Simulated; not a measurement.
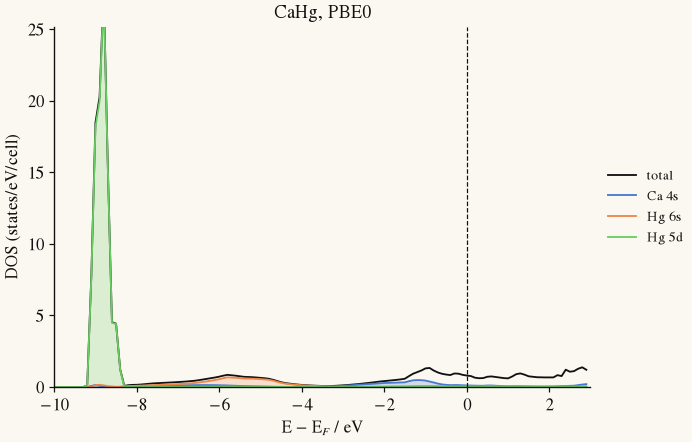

Density of states of CaHg, space group Pm-3m (No. 221), 2 atoms in the cell. Computed with an electronic-structure code: DFT PBE0, scalar-relativistic, plane waves, PAW, no spin polarisation, 8×8×8 k mesh, 420 eV cutoff, Gaussian smearing of 0.1 eV. Energies are counted from the Fermi level. The partial curves are projected on Löwdin-orthogonalised atomic shells; they sum to less than the total at higher energies, where shells without a projector contribute.

It is a metal. The density of states at the Fermi level is about 0.8 per eV and cell (mean within 0.25 eV), or 0.4 per atom. Over the range shown, the centre of the Hg 5d weight lies 8.8 eV below the Fermi level, and the shell is essentially full.

Spin-orbit coupling is left out, which matters for Hg.

The PBE0 single point behind this (2 atoms in its input) took 91 s on 2 threads of Arm Neoverse V1. The host was shared, so the time is rough. The program was a development build.
